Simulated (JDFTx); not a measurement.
# NaCl: band-structure run

System: NaCl (Pm-3m, 2 atoms in the cell).
Method: Kohn-Sham DFT of a periodic cell, LDA, SG15-PBE-1.2, no spin polarisation (JDFTx 1.7.0 (patched build)).

The structure derives from a Materials Project entry.

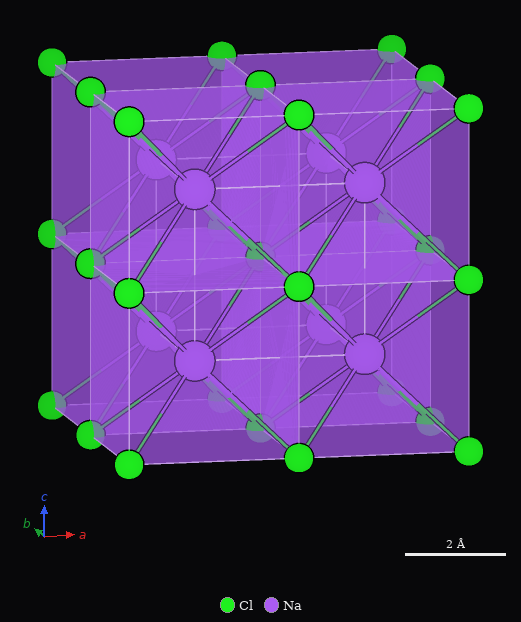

Fig. 1: The structure (polyhedral view of the cell of the calculation, seen slightly off an axis; polyhedra are completed across the faces of the cell). An atom can appear more than once, as a periodic image.

**Input file**
```
include NaCl.lattice
coords-type Lattice
include NaCl.ionpos

ion-species pseudo/Cl.upf
ion-species pseudo/Na.upf
elec-cutoff 40 320
elec-ex-corr lda-PW
elec-smearing Fermi 0.0018374661
elec-n-bands 14
electronic-minimize nIterations 30 energyDiffThreshold 1e-06
davidson-band-ratio 1.3
forces-output-coords Cartesian
include path.kpoints
symmetries none
fix-electron-density run.$VAR

dump-name bands.$VAR
dump End Ecomponents EigStats BandEigs Kpoints Forces
```

**File NaCl.lattice**
```
lattice \
    6.6181799364     0.0000000000     0.0000000000 \
    0.0000000000     6.6181799364     0.0000000000 \
    0.0000000000     0.0000000000     6.6181799364
```

**File NaCl.ionpos**
```
ion Cl     0.5000000000     0.5000000000     0.5000000000 1
ion Na     0.0000000000     0.0000000000     0.0000000000 1
```

**File path.kpoints**
```
kpoint +0.0000000000 +0.0000000000 +0.0000000000 0.020000000000
kpoint +0.0000000000 +0.0833333333 +0.0000000000 0.020000000000
kpoint +0.0000000000 +0.1666666667 +0.0000000000 0.020000000000
kpoint +0.0000000000 +0.2500000000 +0.0000000000 0.020000000000
kpoint +0.0000000000 +0.3333333333 +0.0000000000 0.020000000000
kpoint +0.0000000000 +0.4166666667 +0.0000000000 0.020000000000
kpoint +0.0000000000 +0.5000000000 +0.0000000000 0.020000000000
kpoint +0.0833333333 +0.5000000000 +0.0000000000 0.020000000000
kpoint +0.1666666667 +0.5000000000 +0.0000000000 0.020000000000
kpoint +0.2500000000 +0.5000000000 +0.0000000000 0.020000000000
kpoint +0.3333333333 +0.5000000000 +0.0000000000 0.020000000000
kpoint +0.4166666667 +0.5000000000 +0.0000000000 0.020000000000
kpoint +0.5000000000 +0.5000000000 +0.0000000000 0.020000000000
kpoint +0.4444444444 +0.4444444444 +0.0000000000 0.020000000000
kpoint +0.3888888889 +0.3888888889 +0.0000000000 0.020000000000
kpoint +0.3333333333 +0.3333333333 +0.0000000000 0.020000000000
kpoint +0.2777777778 +0.2777777778 +0.0000000000 0.020000000000
kpoint +0.2222222222 +0.2222222222 +0.0000000000 0.020000000000
kpoint +0.1666666667 +0.1666666667 +0.0000000000 0.020000000000
kpoint +0.1111111111 +0.1111111111 +0.0000000000 0.020000000000
kpoint +0.0555555556 +0.0555555556 +0.0000000000 0.020000000000
kpoint +0.0000000000 +0.0000000000 +0.0000000000 0.020000000000
kpoint +0.0454545455 +0.0454545455 +0.0454545455 0.020000000000
kpoint +0.0909090909 +0.0909090909 +0.0909090909 0.020000000000
kpoint +0.1363636364 +0.1363636364 +0.1363636364 0.020000000000
kpoint +0.1818181818 +0.1818181818 +0.1818181818 0.020000000000
kpoint +0.2272727273 +0.2272727273 +0.2272727273 0.020000000000
kpoint +0.2727272727 +0.2727272727 +0.2727272727 0.020000000000
kpoint +0.3181818182 +0.3181818182 +0.3181818182 0.020000000000
kpoint +0.3636363636 +0.3636363636 +0.3636363636 0.020000000000
kpoint +0.4090909091 +0.4090909091 +0.4090909091 0.020000000000
kpoint +0.4545454545 +0.4545454545 +0.4545454545 0.020000000000
kpoint +0.5000000000 +0.5000000000 +0.5000000000 0.020000000000
kpoint +0.4500000000 +0.5000000000 +0.4500000000 0.020000000000
kpoint +0.4000000000 +0.5000000000 +0.4000000000 0.020000000000
kpoint +0.3500000000 +0.5000000000 +0.3500000000 0.020000000000
kpoint +0.3000000000 +0.5000000000 +0.3000000000 0.020000000000
kpoint +0.2500000000 +0.5000000000 +0.2500000000 0.020000000000
kpoint +0.2000000000 +0.5000000000 +0.2000000000 0.020000000000
kpoint +0.1500000000 +0.5000000000 +0.1500000000 0.020000000000
kpoint +0.1000000000 +0.5000000000 +0.1000000000 0.020000000000
kpoint +0.0500000000 +0.5000000000 +0.0500000000 0.020000000000
kpoint +0.0000000000 +0.5000000000 +0.0000000000 0.020000000000
kpoint +0.5000000000 +0.5000000000 +0.0000000000 0.020000000000
kpoint +0.5000000000 +0.5000000000 +0.0833333333 0.020000000000
kpoint +0.5000000000 +0.5000000000 +0.1666666667 0.020000000000
kpoint +0.5000000000 +0.5000000000 +0.2500000000 0.020000000000
kpoint +0.5000000000 +0.5000000000 +0.3333333333 0.020000000000
kpoint +0.5000000000 +0.5000000000 +0.4166666667 0.020000000000
kpoint +0.5000000000 +0.5000000000 +0.5000000000 0.020000000000
```

Command:
```bash
jdftx -c 1 -i bands.in -o bands.out
```

**Log**
```
*************** JDFTx 1.7.0 (patched build) ***************

Input parsed successfully to the following command list (including defaults):
[... the input with its defaults ...]

---------- Initializing the Grid ----------
R =
[      6.61818            0            0  ]
[            0      6.61818            0  ]
[            0            0      6.61818  ]
unit cell volume = 289.878
G =
[   0.949383          0          0  ]
[          0   0.949383          0  ]
[          0          0   0.949383  ]
Minimum fftbox size, Smin = [  56  56  56  ]
Chosen fftbox size, S = [  56  56  56  ]

---------- Initializing tighter grid for wavefunction operations ----------
R =
[      6.61818            0            0  ]
[            0      6.61818            0  ]
[            0            0      6.61818  ]
unit cell volume = 289.878
G =
[   0.949383          0          0  ]
[          0   0.949383          0  ]
[          0          0   0.949383  ]
Minimum fftbox size, Smin = [  40  40  40  ]
Chosen fftbox size, S = [  40  40  40  ]

---------- Exchange Correlation functional ----------
Initalized Slater LDA exchange.
Initalized Perdew-Wang LDA correlation.

---------- Setting up pseudopotentials ----------
Width of ionic core gaussian charges (only for fluid interactions / plotting) set to 0

Reading pseudopotential file 'pseudo/Cl.upf':
  'Cl' pseudopotential, 'PBE' functional
  WARNING: this pseudopotential is for another kind of functional than that of the calculation, 'lda-PW'.
  Generated using ONCVPSP code by D. R. Hamann
  7 valence electrons, 0 orbitals, 4 projectors, 602 radial grid points, with lMax = 1
  Core radius for overlap checks: 2.06 bohrs.

Reading pseudopotential file 'pseudo/Na.upf':
  'Na' pseudopotential, 'PBE' functional
  WARNING: this pseudopotential is for another kind of functional than that of the calculation, 'lda-PW'.
  Generated using ONCVPSP code by D. R. Hamann
  9 valence electrons, 0 orbitals, 4 projectors, 602 radial grid points, with lMax = 1
  Core radius for overlap checks: 2.01 bohrs.

Initialized 2 species with 2 total atoms.

Folded 50 k-points by 1x1x1 to 50 k-points.

---------- Setting up k-points, bands, fillings ----------
No reducable k-points.
Computing the number of bands and number of electrons
Calculating initial fillings.
nElectrons:  16.000000   nBands: 14   nStates: 50

----- Setting up reduced wavefunction bases (one per k-point) -----
average nbasis = 3503.040 , ideal nbasis = 3502.674

---------- Setting up ewald sum ----------
Optimum gaussian width for ewald sums = 2.352215 bohr.
Real space sum over 1331 unit cells with max indices [  5  5  5  ]
Reciprocal space sum over 2197 terms with max indices [  6  6  6  ]

---------- Allocating electronic variables ----------
Reading n from file 'run.n' ... done
Initializing wave functions:  (No orbitals for LCAO)  bandwidth-limited random numbers

----------- Band structure minimization -------------
Minimization will be done independently for each quantum number.

---- Minimization of quantum number:     0  [ +0.0000000 +0.0000000 +0.0000000 ]  0.040000000 ----
BandDavidson: Iter:   0  Eband: +0.239288850203027
BandDavidson: Iter:   1  Eband: +0.054180642627518  dEband: -1.851082e-01
BandDavidson: Iter:   2  Eband: -0.021337421701364  dEband: -7.551806e-02
BandDavidson: Iter:   3  Eband: -0.039670844997971  dEband: -1.833342e-02
[... 680 lines of inner loops ...]
BandDavidson: Iter:   9  Eband: -0.056307162973677  dEband: -1.034666e-06
BandDavidson: Iter:  10  Eband: -0.056307406567254  dEband: -2.435936e-07
BandDavidson: Converged (dEband<1.000000e-06)
	FillingsUpdate:  mu: +0.164767899  nElectrons: 16.000000

Dumping 'bands.eigStats' ...
	eMin: -1.749162 at state 1 ( [ +0.000000 +0.083333 +0.000000 ] spin 0 )
	HOMO: +0.085221 at state 12 ( [ +0.500000 +0.500000 +0.000000 ] spin 0 )
	mu  : +0.164768
	LUMO: +0.214233 at state 0 ( [ +0.000000 +0.000000 +0.000000 ] spin 0 )
	eMax: +0.656014 at state 49 ( [ +0.500000 +0.500000 +0.500000 ] spin 0 )
	HOMO-LUMO gap: +0.129012
	Optical gap  : +0.147958 at state 0 ( [ +0.000000 +0.000000 +0.000000 ] spin 0 )
Done!
```

**Results in brief**

- outcome: converged
- space group (tolerance 0.01 Å): Pm-3m (221)
- electrons treated: 16
- gap on the band path: 3.51 eV
- hardware: 1 thread of Arm Neoverse V1, 24 GiB of memory available, shared host
- wall time: 25 s
- peak memory: 0.09 GiB

**Notes**

Notes on the run: WARNING: this pseudopotential is for another kind of functional than that of the calculation, 'lda-PW'. Points of doubt noted for this run: coarse mesh.
